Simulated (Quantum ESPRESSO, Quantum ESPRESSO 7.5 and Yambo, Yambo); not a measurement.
# MoS2 (2H monolayer): G0W0 with Yambo, start to end

Wanted: ground state, empty states, screening and self-energy for MoS2 (2H monolayer).

Program: Quantum ESPRESSO 7.5 and Yambo 5.3.0. Level of theory: PBE and many-body steps on it, plane waves. Results are calculated unless marked as measured.

**What was measured.**

- Gap 2.18 ± 0.005 eV: quasiparticle gap at K, A series, from Rydberg series fit; photocurrent spectroscopy with Keldysh exciton fit; 5 K; monolayer (hBN-encapsulated monolayer phototransistor) (“Excitons, trions and Rydberg states in monolayer MoS2 revealed by low temperature photocurrent spectroscopy”, 2020, arxiv:2004.02526).

- Gap 1.9402 eV: optical (excitonic) gap: neutral A exciton PL emission energy at K, not the quasiparticle gap; photoluminescence, Lorentzian fit; 5 K; monolayer (exfoliated monolayer encapsulated in hBN on Si) (“Raman scattering excitation in monolayers of semiconducting transition metal dichalcogenides”, 2023, arxiv:2308.08320).

- Gap 2.5 eV: fundamental (single-particle) direct gap, lower bound from photocurrent onset; photocurrent spectroscopy; 77 K; monolayer (suspended monolayer device) (“Probing excitonic states in suspended two-dimensional semiconductors by photocurrent spectroscopy”, 2014, pmc:4198869).

- Gap 2.33 eV: quasiparticle gap onset from absorbance critical point analysis; optical absorbance, critical point analysis; 300 K; monolayer (exfoliated monolayer on hBN) on hBN (“Impact of intrinsic and extrinsic imperfections on the electronic and optical properties of MoS2”, 2019, arxiv:1905.01242).

- Gap 1.85 eV: optical gap, direct exciton emission at K from PL; photoluminescence, 532 nm; 300 K; monolayer (“Observation of interlayer phonon modes in van der Waals heterostructures”, 2014, arxiv:1410.4224).

This is a selection; 32 further reports are not listed.

Report form: the programs' logs are mostly left out.

## Step 1: The structure

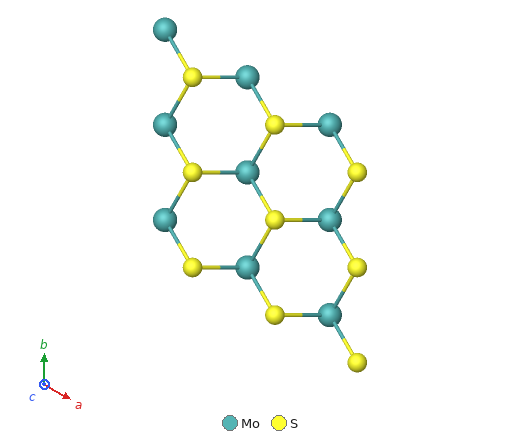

Start, viewed from above; molybdenum teal, sulfur yellow. 3×3×1 cells are drawn.

The cell holds 3 atoms: 1 Mo and 2 S. Cell: a = 3.185 Å, b = 3.185 Å, c = 16.000 Å, α = 90.0°, β = 90.0°, γ = 120.0°. Vacuum lies along c.

As a file:

```cif
data_structure
_symmetry_space_group_name_H-M 'P 1'
_symmetry_Int_Tables_number 1
_cell_length_a 3.1852
_cell_length_b 3.1852
_cell_length_c 16.0000
_cell_angle_alpha 90.000
_cell_angle_beta 90.000
_cell_angle_gamma 120.000
_cell_volume 140.58
loop_
_atom_site_label
_atom_site_type_symbol
_atom_site_fract_x
_atom_site_fract_y
_atom_site_fract_z
_atom_site_occupancy
Mo1 Mo 0.33333 0.66667 0.50000 1
S2 S 0.66667 0.33333 0.59769 1
S3 S 0.66667 0.33333 0.40231 1
```

The structure was relaxed with PBE. The runs that relaxed it are not among those shown.

## Step 2: Ground state

This step: Quantum ESPRESSO 7.5; DFT, PBE, plane waves, norm-conserving pseudopotentials.

The ground-state density comes first.

Input file pw.in:

```
&control
  calculation = 'scf'
  prefix = 'x'
  outdir = 'o'
  pseudo_dir = 'pseudo'
/
&system
  ibrav = 0
  nat = 3
  ntyp = 2
  ecutwfc = 72.0
  nbnd = 18
  force_symmorphic = .true.
/
&electrons
  conv_thr = 1e-10
  electron_maxstep = 80
  mixing_beta = 0.5
/
ATOMIC_SPECIES
  Mo 95.95 Mo.upf
  S 32.06 S.upf
CELL_PARAMETERS angstrom
  3.1851871491 0.0000000002 0.0000000000
  -1.5925935747 2.7584529868 0.0000000000
  0.0000000000 0.0000000000 16.0000000000
ATOMIC_POSITIONS crystal
  Mo 0.3333333333 0.6666666667 0.5000000000
  S 0.6666666667 0.3333333333 0.5976878827
  S 0.6666666667 0.3333333333 0.4023121173
K_POINTS automatic
  12 12 1 0 0 0
```

Started as:

```bash
$ OMP_NUM_THREADS=1 mpirun -n 8 pw.x -nk 8 -in pw.in > pw.out
```

It took 20 s on 8 MPI ranks of Arm Neoverse V1, shared host; peak memory 0.8 GiB.

Numbers from this step:

| Property | Result |
| --- | --- |
| total energy | -2515.6882 eV |
| gap | 1.657 eV |
| k of the valence top | 0, 0, 0 |
| k of the conduction bottom | 0.3333, 0.3333, 0 |
| least direct gap | 1.676 eV |

The gap is indirect, with the least direct gap 0.018 eV higher.

## Step 3: Bands along the symmetry lines

Levels along a band path, at the cheap level, show where the edges lie and whether the meshes to come will hold them.

Input file pw.in:

```
&control
  calculation = 'bands'
  prefix = 'x'
  outdir = 'o'
  pseudo_dir = 'pseudo'
/
&system
  ibrav = 0
  nat = 3
  ntyp = 2
  ecutwfc = 72.0
  nbnd = 19
  force_symmorphic = .true.
/
&electrons
  conv_thr = 1e-9
  electron_maxstep = 80
  diago_full_acc = .true.
  diago_thr_init = 5e-6
/
ATOMIC_SPECIES
  Mo 95.95 Mo.upf
  S 32.06 S.upf
CELL_PARAMETERS angstrom
  3.1851871491 0.0000000002 0.0000000000
  -1.5925935747 2.7584529868 0.0000000000
  0.0000000000 0.0000000000 16.0000000000
ATOMIC_POSITIONS crystal
  Mo 0.3333333333 0.6666666667 0.5000000000
  S 0.6666666667 0.3333333333 0.5976878827
  S 0.6666666667 0.3333333333 0.4023121173
K_POINTS crystal
  25
  0.00000000 0.00000000 0.00000000 1
  0.06250000 0.00000000 0.00000000 1
  0.12500000 0.00000000 0.00000000 1
  0.18750000 0.00000000 0.00000000 1
  0.25000000 0.00000000 0.00000000 1
  0.31250000 0.00000000 0.00000000 1
  0.37500000 0.00000000 0.00000000 1
  0.43750000 0.00000000 0.00000000 1
  0.50000000 0.00000000 0.00000000 1
  0.47916667 0.04166667 0.00000000 1
  0.45833333 0.08333333 0.00000000 1
  0.43750000 0.12500000 0.00000000 1
  0.41666666 0.16666666 0.00000000 1
  0.39583333 0.20833333 0.00000000 1
  0.37500000 0.25000000 0.00000000 1
  0.35416666 0.29166666 0.00000000 1
  0.33333333 0.33333333 0.00000000 1
  0.29166666 0.29166666 0.00000000 1
  0.25000000 0.25000000 0.00000000 1
  0.20833333 0.20833333 0.00000000 1
  0.16666666 0.16666666 0.00000000 1
  0.12500000 0.12500000 0.00000000 1
  0.08333333 0.08333333 0.00000000 1
  0.04166667 0.04166667 0.00000000 1
  0.00000000 0.00000000 0.00000000 1
```

The job ended after 9.7 s (8 MPI ranks; peak memory 0.7 GiB; 71 s of CPU time).

Numbers from this step:

* gap: 1.657 eV
* k of the valence top: 0, 0, 0
* k of the conduction bottom: 0.3333, 0.3333, 0
* least direct gap: 1.676 eV

The gap is 1.657 eV, as in the run before at this level.

Electronic bands along the path, in eV, zero at the top of the highest filled band:

```csv
point,band 10,band 11,band 12,band 13,band 14,band 15,band 16,band 17
Γ,-1.76,-1.50,-1.50,0.00,2.75,2.75,3.00,3.00
M,-3.16,-1.86,-0.98,-0.63,2.23,2.74,3.86,4.29
K,-3.55,-2.86,-2.15,-0.02,1.66,3.06,3.53,4.84
Γ,-1.76,-1.50,-1.50,0.00,2.75,2.75,3.00,3.00
```

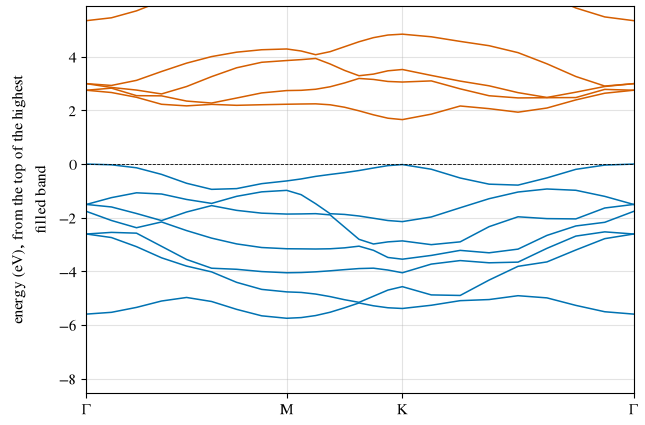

Electronic bands along the path; lines of filled and empty bands in two colours.

## Step 4: Empty states on the mesh, 6×6×1 mesh, 79 bands

The sums over transitions need many empty states on a uniform mesh; this step solves for them.

Input file pw.in:

```
&control
  calculation = 'nscf'
  prefix = 'x'
  outdir = 'o'
  pseudo_dir = 'pseudo'
/
&system
  ibrav = 0
  nat = 3
  ntyp = 2
  ecutwfc = 72.0
  nbnd = 79
  force_symmorphic = .true.
/
&electrons
  conv_thr = 1e-9
  electron_maxstep = 80
  diago_full_acc = .true.
  diago_thr_init = 5e-6
/
ATOMIC_SPECIES
  Mo 95.95 Mo.upf
  S 32.06 S.upf
CELL_PARAMETERS angstrom
  3.1851871491 0.0000000002 0.0000000000
  -1.5925935747 2.7584529868 0.0000000000
  0.0000000000 0.0000000000 16.0000000000
ATOMIC_POSITIONS crystal
  Mo 0.3333333333 0.6666666667 0.5000000000
  S 0.6666666667 0.3333333333 0.5976878827
  S 0.6666666667 0.3333333333 0.4023121173
K_POINTS automatic
  6 6 1 0 0 0
```

Started as:

```bash
$ OMP_NUM_THREADS=1 mpirun -n 8 pw.x -nk 4 -in pw.in > pw.out
```

It took 14 s on 8 MPI ranks; peak memory 0.69 GiB.

Numbers from this step:

| Item | Value |
| --- | --- |
| gap | 1.657 eV |
| k of the valence top | 0, 0, 0 |
| k of the conduction bottom | 0.3333, 0.3333, 0 |
| least direct gap | 1.676 eV |
| k points computed | 7 |
| lowest point of the top converged band, above the valence top | 32.21 eV |

On this mesh the gap is 1.657 eV.

## Step 5: Conversion and set-up

This step: Yambo 5.3.0; conversion and set-up on PBE, plane waves, norm-conserving pseudopotentials.

The states are converted to the many-body program's format and the q mesh is built.

Started as:

```bash
$ (cd o/x.save; p2y > p2y.log; mv SAVE ../..); yambo > setup.log
```

## Step 6: Screening and self-energy, 6×6×1 mesh, 79 bands, screening to 108.8 eV

G0W0 replaces the xc potential by the self-energy, built once from these orbitals. Only a window of levels is corrected, while the sums run over the empty bands that the input names.

This step: G0W0 on PBE, plane waves, norm-conserving pseudopotentials.

Input file gw1.in:

```
HF_and_locXC
gw0
dyson
ppa
em1d
rim_cut
rim_w
RandQpts= 3000000
RandGvec= 100 RL
CUTGeo= "slab z"
RandGvecW= 9 RL
EXXRLvcs= 72 Ry
VXCRLvcs= 288 Ry
Chimod= "HARTREE"
% BndsRnXp
 1 | 79 |
%
NGsBlkXp= 8 Ry
% LongDrXp
 1 | 1 | 0 |
%
% GbndRnge
 1 | 79 |
%
DysSolver= "n"
ExtendOut
PPAPntXp= 27.21138 eV
% QPkrange
 1 | 1 | 12 | 15 |
 7 | 7 | 12 | 15 |
%
```

Started as:

```bash
$ OMP_NUM_THREADS=2 mpirun -n 4 yambo -F gw1.in -J gw1 -C gw1 > gw1.log
```

This step gave:

* G0W0 gap on the points computed: 2.603 eV
* starting gap on the mesh: 1.657 eV
* k of the valence top: 0.3333, 0.3333, 0
* k of the conduction bottom: 0.3333, 0.3333, 0
* least direct G0W0 gap on the computed points: 2.603 eV
* Z at the valence top: 0.7385
* Z at the conduction bottom: 0.7343

The gap on the mesh goes from 1.66 eV to 2.60 eV, a correction of +0.95 eV.

Limits: finite bands, cutoff and mesh; no spin-orbit coupling. v1 is the top filled band, c1 the lowest empty one. The levels before and after the correction (eV, zero at the valence-band top of each column):

|  | conduction bottom | valence top |
| --- | --- | --- |
| Kohn-Sham | 1.66 | 0.00 |
| G0W0 | 2.60 | 0.00 |

|  | level | energy (eV) |
| --- | --- | --- |
| Kohn-Sham | (0.333 0.333 0) v2 | -2.145 |
| Kohn-Sham | (0.333 0.333 0) v1 | -0.018 |
| Kohn-Sham | (0.333 0.333 0) c1 | 1.657 |
| Kohn-Sham | (0.333 0.333 0) c2 | 3.058 |
| G0W0 | (0.333 0.333 0) v2 | -2.668 |
| G0W0 | (0.333 0.333 0) v1 | 0.000 |
| G0W0 | (0.333 0.333 0) c1 | 2.603 |
| G0W0 | (0.333 0.333 0) c2 | 3.922 |

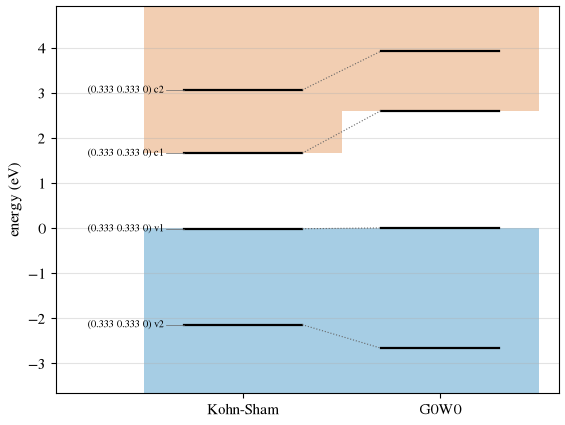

Levels before and after the correction. Shaded: valence and conduction bands.

## Step 7: Where the time went

Times are wall times on the hardware named with each run, good to a factor of about two.

```
                          step     time  memory (GiB)
                  ground state     20 s           0.8
bands along the symmetry lines    9.7 s           0.7
      empty states on the mesh     14 s          0.69
```

## Step 8: What came out

| Quantity | Value |
| --- | --- |
| PBE gap | 1.66 eV, indirect (only 18 meV under the direct gap) |
| G0W0 gap on the mesh | 2.60 eV |
| GW settings | 6×6×1 mesh, 79 bands, screening to 108.8 eV, Godby-Needs plasmon pole |
| known limits | not at the basis limit; no spin-orbit coupling |

What this shows: G0W0 moves the gap on the mesh from 1.66 eV to 2.60 eV (+0.95 eV), with Z of 0.74 and 0.73 at the edges. Only 2 of the mesh's irreducible points were corrected, so a valley elsewhere could overtake. The dearest step here is «screening and self-energy». Against experiment, by G0W0@PBE: the gap of 2.60 eV lies +0.42 eV from the measured 2.18 ± 0.005 eV (electronic, 5 K, hBN-encapsulated, 2020); the direct gap of 2.60 eV lies +0.66 eV from the measured 1.9402 eV (exciton, 5 K, encapsulated, 2023); the direct gap of 2.60 eV lies +0.10 eV from the measured 2.5 eV (electronic, 77 K, lower bound, suspended, 2014); the gap of 2.60 eV lies +0.27 eV from the measured 2.33 eV (electronic, 300 K, on hBN, 2019); the direct gap of 2.60 eV lies +0.75 eV from the measured 1.85 eV (exciton, 300 K, 2014). An exciton line or allowed optical edge lies below the quasiparticle gap by the binding energy; a forbidden edge can push the onset above it. The computed sheet is free-standing; a substrate or cover screens it further and lowers both gap and binding, while the exciton line moves little. The calculation has static nuclei and no excitons; a measured gap holds zero-point and thermal motion, which mostly lowers it. Bands and cutoff are finite, so the gap is not at the basis limit. The miss can reach some tenths of an eV and take either sign; the mesh is an error of its own. In the G0W0 run levels were corrected at 2 k points alone, so a gap called «on the mesh» is the least over those, and an edge elsewhere would be missed. The many-body steps are scalar-relativistic: spin-orbit coupling is not in them.

[Paths, hosts, dates, memory and timing lines, banners, echoed tables and standing remarks are left out of the program output.]

[Logs are printed without paths, hosts, clocks, repeated set-up lines and the standing remarks that a program may print on its own settings, such as how far it seeks lower states.]

[Runs of the session that timed out or met a known fault of the program may be left out.]

[Hosts, paths, dates, database ids (printed as entryN), source tags and the programs' standing remarks are cut or masked in the printed files.]
